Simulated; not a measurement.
# Charge state 0 of O_i (6-fold void) in SiO2 (P3_221)

Aim: the structure, spin and electronic states of O_i (6-fold void) in SiO2 (P3_221) with charge 0. The model is a cell of 72 host atoms with 1 O put in.

Program: an electronic-structure code. Level of theory: plane-wave PAW DFT, PBEsol; relaxation and single points of a defect supercell. Results are calculated unless marked as measured.

**1. The starting structure**

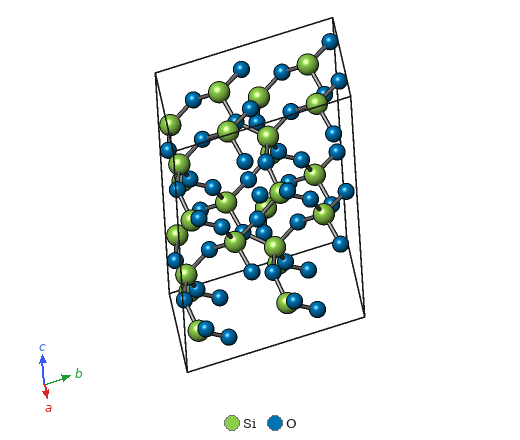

The starting structure, seen slightly off an axis (silicon green, oxygen blue).

The cell holds 73 atoms: 24 Si and 49 O. Cell: a = 9.896 Å, b = 9.896 Å, c = 10.882 Å, α = 90.0°, β = 90.0°, γ = 120.0°. It derives from SiO2 (space group P3_221). Nearest the centre at fractional (0.463, 0.173, 0.405): O73 at 0.00 Å, O9 at 2.18 Å, Si3 at 2.18 Å, O17 at 2.19 Å, O40 at 2.19 Å, O23 at 2.19 Å, O7 at 2.37 Å, O43 at 2.63 Å.

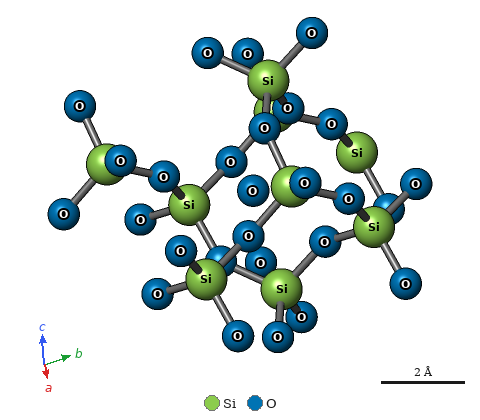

The atoms within 5 Å of the centre. Bonds to atoms that aren't drawn are left out.

Known beforehand: the electronic dielectric constant, (2.49, 2.49, 2.52), and the static one, (4.62, 4.62, 4.85), from a response run on this crystal (DFPT, PBEsol) at that run's own cell.

The cell's shortest repeat is 9.9 Å.

**2. Relaxation, PBEsol**

Each atom starts 0.05 Å or so off its site in a random direction. Forces are taken at one point at (¼, ¼, ¼).

File q0.relax/input.yaml:

```yaml
crystal:
  lattice:
    - [9.89597334, 0.0, 0.0]
    - [-4.94798667, 8.57016431, 0.0]
    - [0.0, 0.0, 10.88247842]
  atoms:
    - { symbol: Si, position: [0.0, 0.23518716, 0.16666667] }
    - { symbol: Si, position: [0.26481284, 0.26481284, 0.0] }
    - { symbol: Si, position: [0.23518716, 0.0, 0.33333333] }
    - { symbol: O, position: [0.0728039, 0.36653248, 0.27390324] }
    - { symbol: O, position: [0.29372858, 0.4271961, 0.44056991] }
    - { symbol: O, position: [0.13346752, 0.20627142, 0.10723658] }
    - { symbol: O, position: [0.20627142, 0.13346752, 0.39276342] }
    - { symbol: O, position: [0.4271961, 0.29372858, 0.05943009] }
    - { symbol: O, position: [0.36653248, 0.0728039, 0.22609676] }
    - { symbol: Si, position: [0.0, 0.23518716, 0.66666667] }
    - { symbol: Si, position: [0.26481284, 0.26481284, 0.5] }
    - { symbol: Si, position: [0.23518716, 0.0, 0.83333333] }
    - { symbol: O, position: [0.0728039, 0.36653248, 0.77390324] }
    - { symbol: O, position: [0.29372858, 0.4271961, 0.94056991] }
    - { symbol: O, position: [0.13346752, 0.20627142, 0.60723658] }
    - { symbol: O, position: [0.20627142, 0.13346752, 0.89276342] }
    - { symbol: O, position: [0.4271961, 0.29372858, 0.55943009] }
    - { symbol: O, position: [0.36653248, 0.0728039, 0.72609676] }
    - { symbol: Si, position: [0.0, 0.73518716, 0.16666667] }
    - { symbol: Si, position: [0.26481284, 0.76481284, 0.0] }
    - { symbol: Si, position: [0.23518716, 0.5, 0.33333333] }
    - { symbol: O, position: [0.0728039, 0.86653248, 0.27390324] }
    - { symbol: O, position: [0.29372858, 0.9271961, 0.44056991] }
    - { symbol: O, position: [0.13346752, 0.70627142, 0.10723658] }
    - { symbol: O, position: [0.20627142, 0.63346752, 0.39276342] }
    - { symbol: O, position: [0.4271961, 0.79372858, 0.05943009] }
    - { symbol: O, position: [0.36653248, 0.5728039, 0.22609676] }
    - { symbol: Si, position: [0.0, 0.73518716, 0.66666667] }
    - { symbol: Si, position: [0.26481284, 0.76481284, 0.5] }
    - { symbol: Si, position: [0.23518716, 0.5, 0.83333333] }
    - { symbol: O, position: [0.0728039, 0.86653248, 0.77390324] }
    - { symbol: O, position: [0.29372858, 0.9271961, 0.94056991] }
    - { symbol: O, position: [0.13346752, 0.70627142, 0.60723658] }
    - { symbol: O, position: [0.20627142, 0.63346752, 0.89276342] }
    - { symbol: O, position: [0.4271961, 0.79372858, 0.55943009] }
    - { symbol: O, position: [0.36653248, 0.5728039, 0.72609676] }
    - { symbol: Si, position: [0.5, 0.23518716, 0.16666667] }
    - { symbol: Si, position: [0.76481284, 0.26481284, 0.0] }
    - { symbol: Si, position: [0.73518716, 0.0, 0.33333333] }
    - { symbol: O, position: [0.5728039, 0.36653248, 0.27390324] }
    - { symbol: O, position: [0.79372858, 0.4271961, 0.44056991] }
    - { symbol: O, position: [0.63346752, 0.20627142, 0.10723658] }
    - { symbol: O, position: [0.70627142, 0.13346752, 0.39276342] }
    - { symbol: O, position: [0.9271961, 0.29372858, 0.05943009] }
    - { symbol: O, position: [0.86653248, 0.0728039, 0.22609676] }
    - { symbol: Si, position: [0.5, 0.23518716, 0.66666667] }
    - { symbol: Si, position: [0.76481284, 0.26481284, 0.5] }
    - { symbol: Si, position: [0.73518716, 0.0, 0.83333333] }
    - { symbol: O, position: [0.5728039, 0.36653248, 0.77390324] }
    - { symbol: O, position: [0.79372858, 0.4271961, 0.94056991] }
    - { symbol: O, position: [0.63346752, 0.20627142, 0.60723658] }
    - { symbol: O, position: [0.70627142, 0.13346752, 0.89276342] }
    - { symbol: O, position: [0.9271961, 0.29372858, 0.55943009] }
    - { symbol: O, position: [0.86653248, 0.0728039, 0.72609676] }
    - { symbol: Si, position: [0.5, 0.73518716, 0.16666667] }
    - { symbol: Si, position: [0.76481284, 0.76481284, 0.0] }
    - { symbol: Si, position: [0.73518716, 0.5, 0.33333333] }
    - { symbol: O, position: [0.5728039, 0.86653248, 0.27390324] }
    - { symbol: O, position: [0.79372858, 0.9271961, 0.44056991] }
    - { symbol: O, position: [0.63346752, 0.70627142, 0.10723658] }
    - { symbol: O, position: [0.70627142, 0.63346752, 0.39276342] }
    - { symbol: O, position: [0.9271961, 0.79372858, 0.05943009] }
    - { symbol: O, position: [0.86653248, 0.5728039, 0.22609676] }
    - { symbol: Si, position: [0.5, 0.73518716, 0.66666667] }
    - { symbol: Si, position: [0.76481284, 0.76481284, 0.5] }
    - { symbol: Si, position: [0.73518716, 0.5, 0.83333333] }
    - { symbol: O, position: [0.5728039, 0.86653248, 0.77390324] }
    - { symbol: O, position: [0.79372858, 0.9271961, 0.94056991] }
    - { symbol: O, position: [0.63346752, 0.70627142, 0.60723658] }
    - { symbol: O, position: [0.70627142, 0.63346752, 0.89276342] }
    - { symbol: O, position: [0.9271961, 0.79372858, 0.55943009] }
    - { symbol: O, position: [0.86653248, 0.5728039, 0.72609676] }
    - { symbol: O, position: [0.462931, 0.173328, 0.405135] }
  host:
    repeats: [2, 2, 2]
    atoms:
      - { symbol: Si, position: [0.0, 0.47037431, 0.33333333] }
      - { symbol: Si, position: [0.52962569, 0.52962569, 0.0] }
      # ... 7 more atoms of the perfect host
basis:
  ecutwfc: 420
  xc_grid: 2
hamiltonian:
  xc: pbesol
kpoints:
  mp_grid: { grid: [1, 1, 1], shift: [0.25, 0.25, 0.25] }
scf:
  occupations: { method: fixed }
  max_iter: 60
output:
  forces: true
  charged_corrections:
    epsilon: [2.49, 2.49, 2.52]
    static_epsilon: [4.62, 4.62, 4.85]
    defect_position: [0.462931, 0.173328, 0.405135]
relax:
  f_tol: 0.02
  max_steps: 80
  random_displacement: { amplitude: 0.05, seed: 2745 }
checkpoint:
  write: "../q0.relax.run"
  compress: false
  write_wavefunctions: true
  write_every: 100000
```

Started as:

```console
> dft run input.yaml --threads 8 --pin off --max-ram 22609MiB --backend cpu --events-out ev --progress --plain --runs-dir out
```

Numbers of over 12 decimals in the logs are rounded to 6 here.

The log of the run:

```text
[... repeated set-up lines and file paths are left out, and long positions are rounded to six places ...]
Engine: dft, aarch64-unknown-linux-gnu
Pseudopotentials: kind: paw
Pseudopotential: Si, paw, valence charge 4, recommended cutoff 420 eV (normal), Si.paw
Pseudopotential: O, paw, valence charge 6, recommended cutoff 420 eV (normal), O.paw
Functional definition: PBEsol
  exchange = pbesol_x
  correlation = pbesol_c
Crystal: 73 atoms, lattice volume = 922.944 Å³
Basis set: ecut = 420 eV, 18049 PW (Γ), exchange–correlation on 144×144×150 points (8 copies of the dense FFT grid, shifted against one another)
Bands: 268, of which v1, the nominal top of the filled ones, is band 195 counted from 1 (194 counted from 0)
Symmetry: 1 space group operations
k-points: 1
Non-local potential: Si, projectors of the file, l = 0: 2, l = 1: 2, l = 2: 2
Non-local potential: O, projectors of the file, l = 0: 2, l = 1: 2, l = 2: 1
PAW form: soft (Blöchl's): semilocal exchange-correlation on the pseudo side does not see the compensation charge
PAW frozen core: Si, regenerated for the run's functional, and the local potential with it (the file was generated under x = pbe(κ = 0.804, μ = 0.219515), c = pbe(β = 0.066725))
PAW frozen core: O, regenerated for the run's functional, and the local potential with it (the file was generated under x = pbe(κ = 0.804, μ = 0.219515), c = pbe(β = 0.066725))
PAW one-centre angular grid: Si, 110 points (default); XC on 64 Gauss nodes
PAW one-centre angular grid: O, 110 points (default); XC on 64 Gauss nodes
Initial density: superposition of atomic densities (neutral atoms: chi_scale 0, normalization atom), corrected by the library's trained network
Initial wavefunctions: pseudopotential atomic-orbital guess
Functional: x = pbesol(κ = 0.804, μ = 0.123457), c = pbesol(β = 0.046)
SCF iter   1: F=—  HF=-42469.390643 eV  |F-HF|=—  |Δ(HF+E_count)|=         —  Δρ=2.31e-2  dr2=2.40e0  ethr=1.77e-3  ⟨swp⟩=4.0  Hψ=970  notcnv=0  defer=71
preconditioner: auto → Resta (q_TF=auto, 2.363 Å⁻¹)  ε∞=3.1  [insulator: Δε(μ)=0.068 eV  Ē_g=16.538 eV  n_scr=212 (ndim 8)  ℏωp=24.1 eV  f_vac=0.117  ε∞_Penn≈3.1]
SCF iter   2: F=—  HF=-42469.807912 eV  |F-HF|=—  |Δ(HF+E_count)|=   4.17e-1  Δρ=3.71e-2  dr2=4.62e0  ethr=6.17e-4  ⟨swp⟩=2.0  Hψ=425  notcnv=0  defer=71
SCF iter   3: F=—  HF=-42469.156802 eV  |F-HF|=—  |Δ(HF+E_count)|=   6.51e-1  Δρ=2.99e-2  dr2=2.77e0  ethr=6.17e-4  ⟨swp⟩=2.0  Hψ=348  notcnv=0  defer=70
SCF iter   4: F=—  HF=-42469.320603 eV  |F-HF|=—  |Δ(HF+E_count)|=   1.64e-1  Δρ=2.53e-2  dr2=1.83e0  ethr=6.17e-4  ⟨swp⟩=2.0  Hψ=348  notcnv=0  defer=68
SCF iter   5: F=—  HF=-42469.379656 eV  |F-HF|=—  |Δ(HF+E_count)|=   5.91e-2  Δρ=2.57e-2  dr2=2.04e0  ethr=4.69e-4  ⟨swp⟩=2.0  Hψ=277  notcnv=0  defer=68
SCF iter   6: F=—  HF=-42469.253923 eV  |F-HF|=—  |Δ(HF+E_count)|=   1.26e-1  Δρ=2.36e-2  dr2=1.72e0  ethr=4.69e-4  ⟨swp⟩=2.0  Hψ=201  notcnv=0  defer=68
SCF iter   7: F=—  HF=-42469.041785 eV  |F-HF|=—  |Δ(HF+E_count)|=   2.12e-1  Δρ=1.99e-2  dr2=1.17e0  ethr=4.42e-4  ⟨swp⟩=2.0  Hψ=201  notcnv=0  defer=68
SCF iter   8: F=—  HF=-42469.178200 eV  |F-HF|=—  |Δ(HF+E_count)|=   1.36e-1  Δρ=2.98e-2  dr2=2.74e0  ethr=2.99e-4  ⟨swp⟩=2.0  Hψ=424  notcnv=0  defer=68  recentre
SCF iter   9: F=—  HF=-42468.989875 eV  |F-HF|=—  |Δ(HF+E_count)|=   1.88e-1  Δρ=2.09e-2  dr2=1.02e0  ethr=2.99e-4  ⟨swp⟩=2.0  Hψ=201  notcnv=0  defer=68
SCF iter  10: F=—  HF=-42469.013665 eV  |F-HF|=—  |Δ(HF+E_count)|=   2.38e-2  Δρ=2.76e-2  dr2=2.41e0  ethr=2.62e-4  ⟨swp⟩=1.0  Hψ=200  notcnv=0  defer=68  recentre
SCF iter  11: F=—  HF=-42469.019877 eV  |F-HF|=—  |Δ(HF+E_count)|=   6.21e-3  Δρ=2.77e-2  dr2=2.42e0  ethr=2.62e-4  ⟨swp⟩=1.0  Hψ=200  notcnv=0  defer=68
SCF iter  12: F=—  HF=-42469.001099 eV  |F-HF|=—  |Δ(HF+E_count)|=   1.88e-2  Δρ=2.07e-2  dr2=1.02e0  ethr=2.62e-4  ⟨swp⟩=1.0  Hψ=200  notcnv=0  defer=68
SCF iter  13: F=—  HF=-42469.011411 eV  |F-HF|=—  |Δ(HF+E_count)|=   1.03e-2  Δρ=2.72e-2  dr2=2.28e0  ethr=2.62e-4  ⟨swp⟩=1.0  Hψ=200  notcnv=0  defer=68
SCF iter  14: F=—  HF=-42469.001954 eV  |F-HF|=—  |Δ(HF+E_count)|=   9.46e-3  Δρ=2.06e-2  dr2=1.02e0  ethr=2.62e-4  ⟨swp⟩=1.0  Hψ=200  notcnv=0  defer=68
SCF iter  15: F=—  HF=-42468.998109 eV  |F-HF|=—  |Δ(HF+E_count)|=   3.85e-3  Δρ=2.01e-2  dr2=9.95e-1  ethr=2.62e-4  ⟨swp⟩=1.0  Hψ=200  notcnv=0  defer=68
SCF iter  16: F=—  HF=-42468.989996 eV  |F-HF|=—  |Δ(HF+E_count)|=   8.11e-3  Δρ=2.51e-2  dr2=1.83e0  ethr=2.55e-4  ⟨swp⟩=1.0  Hψ=200  notcnv=0  defer=68
SCF iter  17: F=—  HF=-42468.988333 eV  |F-HF|=—  |Δ(HF+E_count)|=   1.66e-3  Δρ=1.85e-2  dr2=8.99e-1  ethr=2.55e-4  ⟨swp⟩=1.0  Hψ=200  notcnv=0  defer=68
SCF iter  18: F=—  HF=-42468.985681 eV  |F-HF|=—  |Δ(HF+E_count)|=   2.65e-3  Δρ=1.53e-2  dr2=5.46e-1  ethr=2.31e-4  ⟨swp⟩=1.0  Hψ=200  notcnv=0  defer=68
SCF iter  19: F=—  HF=-42468.999302 eV  |F-HF|=—  |Δ(HF+E_count)|=   1.36e-2  Δρ=2.72e-2  dr2=2.30e0  ethr=1.40e-4  ⟨swp⟩=1.0  Hψ=200  notcnv=0  defer=68  recentre
SCF iter  20: F=—  HF=-42468.996095 eV  |F-HF|=—  |Δ(HF+E_count)|=   3.21e-3  Δρ=2.27e-2  dr2=1.22e0  ethr=1.40e-4  ⟨swp⟩=1.0  Hψ=276  notcnv=0  defer=68
SCF iter  21: F=—  HF=-42468.990215 eV  |F-HF|=—  |Δ(HF+E_count)|=   5.88e-3  Δρ=2.18e-2  dr2=1.12e0  ethr=1.40e-4  ⟨swp⟩=1.0  Hψ=200  notcnv=0  defer=68
[...]
relax step  12: F+E_penalty+E_count = -42473.84177907 eV  Δ(F+E_penalty+E_count) = -1.591e-2 eV  max|allowed force component| = 2.521e-1 eV/Å  Δτ_max = 0.0390 Å  (5 SCF iters, dr2 threshold 4.49e-5 eV, accepted)
relax step  13: F+E_penalty+E_count = -42473.88644315 eV  Δ(F+E_penalty+E_count) = -4.466e-2 eV  max|allowed force component| = 6.935e-1 eV/Å  Δτ_max = 0.1201 Å  (6 SCF iters, dr2 threshold 4.29e-5 eV, accepted)
relax step  14: F+E_penalty+E_count = -42474.00039333 eV  Δ(F+E_penalty+E_count) = -1.140e-1 eV  max|allowed force component| = 1.145e0 eV/Å  Δτ_max = 0.1951 Å  (6 SCF iters, dr2 threshold 1.00e-4 eV, accepted)
relax step  15: F+E_penalty+E_count = -42474.02589744 eV  Δ(F+E_penalty+E_count) = -2.550e-2 eV  max|allowed force component| = 1.500e0 eV/Å  Δτ_max = 0.1952 Å  (6 SCF iters, dr2 threshold 1.00e-4 eV, accepted)
relax step  16: F+E_penalty+E_count = -42474.37689449 eV  Δ(F+E_penalty+E_count) = -3.510e-1 eV  max|allowed force component| = 1.209e0 eV/Å  Δτ_max = 0.2000 Å  (6 SCF iters, dr2 threshold 1.00e-4 eV, accepted)
relax step  17: F+E_penalty+E_count = -42474.54878583 eV  Δ(F+E_penalty+E_count) = -1.719e-1 eV  max|allowed force component| = 7.832e-1 eV/Å  Δτ_max = 0.2000 Å  (6 SCF iters, dr2 threshold 1.00e-4 eV, accepted)
relax step  18: F+E_penalty+E_count = -42474.66274676 eV  Δ(F+E_penalty+E_count) = -1.140e-1 eV  max|allowed force component| = 1.812e0 eV/Å  Δτ_max = 0.2000 Å  (6 SCF iters, dr2 threshold 1.00e-4 eV, accepted)
relax step  19: F+E_penalty+E_count = -42474.36378836 eV  Δ(F+E_penalty+E_count) = +2.990e-1 eV  max|allowed force component| = 2.789e0 eV/Å  Δτ_max = 0.1924 Å  (7 SCF iters, dr2 threshold 1.00e-4 eV, rejected (line search))
relax step  20: F+E_penalty+E_count = -42474.84396859 eV  Δ(F+E_penalty+E_count) = -1.812e-1 eV  max|allowed force component| = 1.338e0 eV/Å  Δτ_max = 0.0962 Å  (10 SCF iters, accepted)
relax step  21: F+E_penalty+E_count = -42474.97815615 eV  Δ(F+E_penalty+E_count) = -1.342e-1 eV  max|allowed force component| = 6.745e-1 eV/Å  Δτ_max = 0.1000 Å  (5 SCF iters, dr2 threshold 1.00e-4 eV, accepted)
relax step  22: F+E_penalty+E_count = -42475.04747708 eV  Δ(F+E_penalty+E_count) = -6.932e-2 eV  max|allowed force component| = 9.010e-2 eV/Å  Δτ_max = 0.1221 Å  (6 SCF iters, dr2 threshold 1.00e-4 eV, accepted)
relax step  23: F+E_penalty+E_count = -42475.05131644 eV  Δ(F+E_penalty+E_count) = -3.839e-3 eV  max|allowed force component| = 7.441e-2 eV/Å  Δτ_max = 0.0445 Å  (7 SCF iters, dr2 threshold 5.07e-7 eV, accepted)
[...]
relax step  24: F+E_penalty+E_count = -42475.05235471 eV  Δ(F+E_penalty+E_count) = -1.038e-3 eV  max|allowed force component| = 1.829e-2 eV/Å  Δτ_max = 0.0128 Å  (7 SCF iters, accepted)
NSCF: frozen V_eff on 1 k-points
the band table was solved once a step of the walk had ended and its energy, with any forces and stress, was formed, with the checks that follow a solve (1347 applications of the Hamiltonian). They found nothing against the state; [...]
SCF converged after 7 iterations
Free energy (F): -42475.052355 eV
Harris-Foulkes:  -42475.052355 eV  (|F-HF|=3.55e-8)
Internal energy: -42475.052355 eV  (E = F + TS)
E sigma→0 (E₀):  -42475.052355 eV
Fermi energy:    3.169852 eV
--- Per-component energies (eV) ---
  E_band       = -1720.096466
  E_kinetic    = 9792.698334
  E_local      = -23978.126329  (includes V_loc(G=0)·N_el)
  E_nonlocal   = 2952.530072
  E_hartree    = 8561.159719
  E_xc         = -4908.863369
  E_vxc        = -5739.976898  (∫ρ·V_xc dr)
  E_paw        = -19491.644130  (= ΣΔE_a)
  E_vpaw       = -1869.666756  (= ΣTr[D̂ρ^β])
  E_aug_tail   = 0.126572  (compensation charges beyond the density's cutoff)
  E_ewald      = -15405.419787
  E_core_change = 2.486563  (= ΣΔE_core)
  E_smearing   = -0.000000  (= −TS)
  E_closure    = 0.000000  (closes the sum)
  Σ components = -42475.052355   (vs F -42475.052355, Δ=0.00e0)
--- Forces (eV/Å), atoms counted from 1 ---
  atom   1  Si    -0.00155710    -0.00404287    -0.00688936
  atom   2  Si    -0.00180579    -0.00318250     0.00199913
  atom   3  Si     0.00354774    -0.00349533    -0.00159227
  [... 3 atoms left out ...]
  atom   7  O     -0.00831334    -0.00110538     0.00011829
  [... 1 atom left out ...]
  atom   9  O      0.00099522     0.00442082    -0.00052713
  [... 7 atoms left out ...]
  atom  17  O     -0.00382940    -0.00470542     0.00758917
  [... 5 atoms left out ...]
  atom  23  O      0.00222928    -0.00423742     0.00397046
  [... 13 atoms left out ...]
  atom  37  Si     0.00585356    -0.00064934     0.01463353
  [... 2 atoms left out ...]
  atom  40  O     -0.00097941    -0.00098611    -0.00100223
  [... 2 atoms left out ...]
  atom  43  O      0.00387496    -0.00149181    -0.00037172
  [... 7 atoms left out ...]
  atom  51  O      0.00681260    -0.00099872     0.00036613
  [... 21 atoms left out ...]
  atom  73  O     -0.00907754     0.00175855    -0.00096824
  max |Σ_I F_I| component: 4.99e-5 eV/Å
--- Band table (eV) ---
  k-point 0: bands = ["-18.3755", "-16.7318", "-16.5925", "-16.5480", [... 260 left out ...] "14.0682", "14.1458", "14.1708", "14.2198"]
--- Relaxed structure (24 steps of the walk, 23 accepted, 0 SCFs on fresh bases) ---
  F+E_penalty+E_count = -42475.05235471 eV   max|allowed force component| = 1.829e-2 eV/Å
  atoms:
    - { symbol: Si, position: [0.003656, 0.232017, 0.165231] }
    - { symbol: Si, position: [0.267352, 0.263972, -0.002873] }
    - { symbol: Si, position: [0.229121, -0.003025, 0.324690] }
    [... 3 atoms left out ...]
    - { symbol: O, position: [0.182635, 0.125664, 0.370377] }
    [... 1 atom left out ...]
    - { symbol: O, position: [0.365867, 0.069818, 0.221291] }
    [... 7 atoms left out ...]
    - { symbol: O, position: [0.483460, 0.360068, 0.610005] }
    [... 5 atoms left out ...]
    - { symbol: O, position: [0.285191, 0.930060, 0.438393] }
    [... 13 atoms left out ...]
    - { symbol: Si, position: [0.501407, 0.231515, 0.161338] }
    [... 2 atoms left out ...]
    - { symbol: O, position: [0.573131, 0.362933, 0.267794] }
    [... 2 atoms left out ...]
    - { symbol: O, position: [0.705138, 0.128678, 0.392746] }
    [... 7 atoms left out ...]
    - { symbol: O, position: [0.639887, 0.201833, 0.611550] }
    [... 21 atoms left out ...]
    - { symbol: O, position: [0.415207, 0.261080, 0.501084] }
```

Run time: 6.1 min. Hardware: 8 threads of Arm Neoverse V2, shared host; peak memory 1.6 GiB; 25 min of CPU time.

[end of part 1 of 2]

[Logs are printed without paths, hosts, clocks, repeated set-up lines and the standing remarks that a program may print on its own settings, such as how far it seeks lower states.]

[Hosts, paths, dates, database ids (printed as entryN), source tags and the programs' standing remarks are cut or masked in the printed files.]

[A defect's name tells the site on which it was built; relaxed atoms can leave that site.]

[For some hosts the program warned that the k-mesh of the response run may be too coarse for force constants and the static dielectric constant; such warnings are not shown here.]
